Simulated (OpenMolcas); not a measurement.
## Multiconfigurational calculation, with input and output: Mn⁴⁺

System: Mn⁴⁺, among 6 point charges of −0.5 e at 2.1 Å, tetragonal octahedron (D4h), axial distortion 0.88, whose field is part of the energies.
Method: state-averaged SS-CASPT2, IPEA shift 0.25, imaginary shift 0.1 hartree, closed shells 3s 3p correlated, active space 3 electrons in the shell 3d, basis ANO-RCC-VTZP, DKH2 scalar Hamiltonian, spin-orbit coupling by RASSI with atomic mean-field integrals (OpenMolcas).

## Input
```
&GATEWAY
Coord
1

Mn 0.0 0.0 0.0
Basis=ANO-RCC-VTZP
Group=XYZ
NoMove
AngMom=0.0 0.0 0.0
AMFI
XField
3 Angstrom 0
2.100000 0.000000 0.000000 -0.500000
0.000000 2.100000 0.000000 -0.500000
0.000000 0.000000 1.848000 -0.500000
&SEWARD
&RASSCF
FileOrb=start.orb
Symmetry=1
Spin=4
nActEl=3 0 0
Inactive=3 6
Ras2=5 0
CIRoot=10 10 1
SDav=10
CIMx=300
Iter=120 100
PrWF=0.3
OrbListing=Nothing
MaxOrb=0
>>> COPY $Project.JobIph JOB001
&RASSCF
FileOrb=start.orb
Symmetry=1
Spin=2
nActEl=3 0 0
Inactive=3 6
Ras2=5 0
CIRoot=40 40 1
SDav=40
CIMx=300
Iter=120 100
PrWF=0.3
OrbListing=Nothing
MaxOrb=0
>>> COPY $Project.JobIph JOB002
&RASSI
NrOfJobIphs=2 10 40
1 2 3 4 5 6 7 8 9 10
1 2 3 4 5 6 7 8 9 10 11 12 13 14 15 16 17 18 19 20 21 22 23 24 25 26 27
28 29 30 31 32 33 34 35 36 37 38 39 40
IphNames
JOB001
JOB002
EJob
SpinOrbit
DIPRint=1.0
SOCoupling=1000.0
Subsets=2
Property=9
'ANGMOM' 1 'ANGMOM' 2 'ANGMOM' 3 'MLTPL  1' 1 'MLTPL  1' 2 'MLTPL  1' 3
'AMFI' 1 'AMFI' 2 'AMFI' 3
SOProperty=3
'ANGMOM' 1 'ANGMOM' 2 'ANGMOM' 3
>>> COPY JOB001 $Project.JobIph
&CASPT2
Multistate=10 1 2 3 4 5 6 7 8 9 10
NoMult
Frozen=2 3
IPEA=0.25
Imaginary=0.1
MaxIter=60
WThr=0.0 0.3 0.05
PrWF=0.5
NoMix
>>> COPY JOB002 $Project.JobIph
&CASPT2
Multistate=40 1 2 3 4 5 6 7 8 9 10 11 12 13 14 15 16 17 18 19 20 21 22
23 24 25 26 27 28 29 30 31 32 33 34 35 36 37 38 39 40
NoMult
Frozen=2 3
IPEA=0.25
Imaginary=0.1
MaxIter=60
WThr=0.0 0.3 0.05
PrWF=0.5
NoMix
```

The file start.orb holds starting orbitals from an earlier step. A driver script formed the levels outside the program, from RASSI's spin-orbit matrix and the CASPT2 energies (for multi-state variants, the effective Hamiltonian), averaged over the components of each term or state. The log and the time are those of the CASPT2 step.

## Log (extracts)
```
--- CASPT2 ---
Orbital specifications:
      -----------------------

      Symmetry species                           1   2
                                                ag  au
      Frozen orbitals                            2   3
      Inactive orbitals                          1   3
      Active orbitals                            5   0
      Secondary orbitals                        22  23
      Deleted orbitals                           0   0
      Number of basis functions                 30  29
Type of calculation                        SS-CASPT2
      Fock operator                              state-specific
      IPEA shift                                 0.25
      Real shift                                 0.00
      Imaginary shift                            0.10
      The input orbitals will be transformed to quasi-canonical
Reference energy:       -1156.7245166343
      E2 (Non-variational):      -0.3235051509
      Shift correction:          -0.0000542008
      E2 (Variational):          -0.3235593517
      Total energy:           -1157.0480759861
      Residual norm:              0.0000002501
      Reference weight:           0.96291
      Contributions to the CASPT2 correlation energy
      Active & Virtual Only:         -0.0188019071
      One Inactive Excited:          -0.1486236885
      Two Inactive Excited:          -0.1560795553
Reference energy:       -1156.7221934327
      E2 (Non-variational):      -0.3234579668
      Shift correction:          -0.0000541394
      E2 (Variational):          -0.3235121062
      Total energy:           -1157.0457055389
      Residual norm:              0.0000002459
      Reference weight:           0.96292
      Contributions to the CASPT2 correlation energy
      Active & Virtual Only:         -0.0187680659
      One Inactive Excited:          -0.1486343952
      Two Inactive Excited:          -0.1560555056
::    CASPT2 Root  1     Total energy:  -1157.04807599
::    CASPT2 Root  2     Total energy:  -1157.04570554
::    CASPT2 Root  3     Total energy:  -1157.04879650
::    CASPT2 Root  4     Total energy:  -1157.04879650
::    CASPT2 Root  5     Total energy:  -1157.04612814
::    CASPT2 Root  6     Total energy:  -1157.04611337
::    CASPT2 Root  7     Total energy:  -1157.04611337
::    CASPT2 Root  8     Total energy:  -1156.97347432
::    CASPT2 Root  9     Total energy:  -1156.97347431
::    CASPT2 Root 10     Total energy:  -1156.96829336
--- CASPT2 ---
Orbital specifications:
      -----------------------

      Symmetry species                           1   2
                                                ag  au
      Frozen orbitals                            2   3
      Inactive orbitals                          1   3
      Active orbitals                            5   0
      Secondary orbitals                        22  23
      Deleted orbitals                           0   0
      Number of basis functions                 30  29
Type of calculation                        SS-CASPT2
      Fock operator                              state-specific
      IPEA shift                                 0.25
      Real shift                                 0.00
      Imaginary shift                            0.10
      The input orbitals will be transformed to quasi-canonical
Reference energy:       -1156.6296959195
      E2 (Non-variational):      -0.3392176429
      Shift correction:          -0.0000643208
      E2 (Variational):          -0.3392819637
      Total energy:           -1156.9689778832
      Residual norm:              0.0000003396
      Reference weight:           0.95940
      Contributions to the CASPT2 correlation energy
      Active & Virtual Only:         -0.0253616103
      One Inactive Excited:          -0.1545045028
      Two Inactive Excited:          -0.1593515298
Reference energy:       -1156.6296447885
      E2 (Non-variational):      -0.3393874119
      Shift correction:          -0.0000644861
      E2 (Variational):          -0.3394518980
      Total energy:           -1156.9690966865
      Residual norm:              0.0000003377
      Reference weight:           0.95934
      Contributions to the CASPT2 correlation energy
      Active & Virtual Only:         -0.0252787391
      One Inactive Excited:          -0.1546692610
      Two Inactive Excited:          -0.1594394119
::    CASPT2 Root  1     Total energy:  -1156.96897788
::    CASPT2 Root  2     Total energy:  -1156.96909669
::    CASPT2 Root  3     Total energy:  -1156.96763048
::    CASPT2 Root  4     Total energy:  -1156.96750442
::    CASPT2 Root  5     Total energy:  -1156.96750441
::    CASPT2 Root  6     Total energy:  -1156.96742938
::    CASPT2 Root  7     Total energy:  -1156.96698086
::    CASPT2 Root  8     Total energy:  -1156.96698086
::    CASPT2 Root  9     Total energy:  -1156.96676541
::    CASPT2 Root 10     Total energy:  -1156.93766512
::    CASPT2 Root 11     Total energy:  -1156.93766512
::    CASPT2 Root 12     Total energy:  -1156.94284378
::    CASPT2 Root 13     Total energy:  -1156.93556111
::    CASPT2 Root 14     Total energy:  -1156.93634596
::    CASPT2 Root 15     Total energy:  -1156.94034077
::    CASPT2 Root 16     Total energy:  -1156.94034077
::    CASPT2 Root 17     Total energy:  -1156.93428068
::    CASPT2 Root 18     Total energy:  -1156.93571748
::    CASPT2 Root 19     Total energy:  -1156.93571748
::    CASPT2 Root 20     Total energy:  -1156.93299164
::    CASPT2 Root 21     Total energy:  -1156.93410747
::    CASPT2 Root 22     Total energy:  -1156.93410746
::    CASPT2 Root 23     Total energy:  -1156.93417201
::    CASPT2 Root 24     Total energy:  -1156.93769839
::    CASPT2 Root 25     Total energy:  -1156.93663973
::    CASPT2 Root 26     Total energy:  -1156.93663974
::    CASPT2 Root 27     Total energy:  -1156.93480624
::    CASPT2 Root 28     Total energy:  -1156.93401429
::    CASPT2 Root 29     Total energy:  -1156.86318738
::    CASPT2 Root 30     Total energy:  -1156.86318738
```

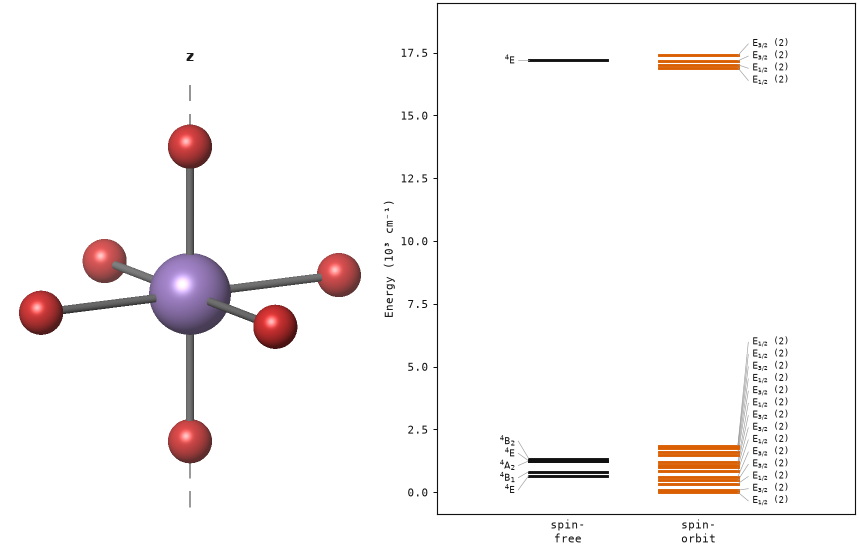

Fig. 1: Mn⁴⁺ (3d³) among 6 point charges of −0.5 e at 2.1 Å, arranged as: tetragonal octahedron (D4h), axial distortion 0.88, with its levels. Labels give the representation in O, Td, D4 or D3 as the site allows (double group for half-integer spin) where it could be assigned and, in brackets, the degeneracy; spin-free states, where drawn, share the zero of the spin-orbit levels. The ground level is E₁/₂, a Kramers doublet, 100 % from states of spin multiplicity 4. Its principal g values are 0.35, 0.55 and 0.55. The next level lies at 76 cm⁻¹ (E₃/₂). The lowest spin-free state is ⁴E, from the free-ion F term; of the same spin there follow at 158 cm⁻¹ (⁴B₁), 586 cm⁻¹ (⁴A₂) and 589 cm⁻¹ (⁴E) above it.

## Summary

| quantity | value |
| --- | --- |
| outcome | converged |
| energy of the lowest spin-free term | −1157.04880 hartree |
| energy of the lowest spin-orbit level | −1157.05179 hartree |
| CASPT2 correlation energy | −0.3243 hartree |
| largest spread among components of a term | 0.0 cm⁻¹ |
| lowest reference weight | 0.954 |
| hardware | 1 CPU thread, shared host |
| wall time | 7.1 s |

## Notes

Limits: point charges lack covalency, field too small at true ligand charges.
